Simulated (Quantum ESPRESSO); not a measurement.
# Infrared lines of Ca₂Pb

Ca₂Pb in the cubic space group Fm3̄m, with a = 7.528 Å. The modes were computed with PBEsol in Quantum ESPRESSO (a plane-wave cutoff of 1197 eV and 6 × 6 × 6 k-points), at the computed lattice constants. Each line is drawn with a width of 10 cm⁻¹, chosen for the plot; the lines are those of transverse modes, and the longitudinal ones of polar modes lie higher.

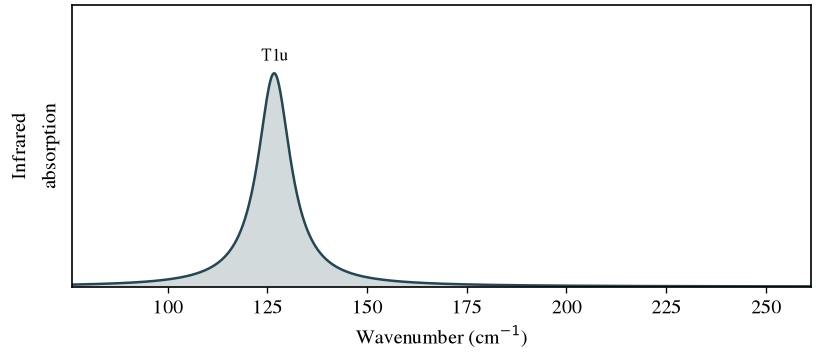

The primitive cell has three atoms, so there are 6 optical modes at the zone centre; they fall on two frequencies. Only the T1u mode at 126.7 cm⁻¹ shows in the infrared spectrum.

| frequency (cm⁻¹) | modes | symmetry | infrared (strongest = 100) |
| --- | --- | --- | --- |
| 126.7 | 3 | T1u | 100 |
| 168.8 | 3 | T2g | 0 |

The structure is taken as given: this run doesn't tell whether it is the form that the compound takes at room conditions.

Measured cost of this study's runs, whether or not they are used above (PBEsol, Ca2Pb, 3 atoms, k-mesh 6×6×6, cutoff 88 Ry), on shared hosts:

| program | run | hardware | wall time |
| --- | --- | --- | --- |
| Quantum ESPRESSO's pw.x | SCF | 4 MPI ranks of Arm Neoverse V2 | 17 s |
| Quantum ESPRESSO's ph.x | phonons by linear response | 4 MPI ranks of Arm Neoverse V2 | 10 min |
| Quantum ESPRESSO's dynmat.x | zone-centre modes, IR and Raman | 1 thread of Arm Neoverse V2 | 0.47 s |

Each time is that of one step. Some steps read the files of earlier runs, which need not all be listed here.

[This study's Quantum ESPRESSO runs used version 7.5.]
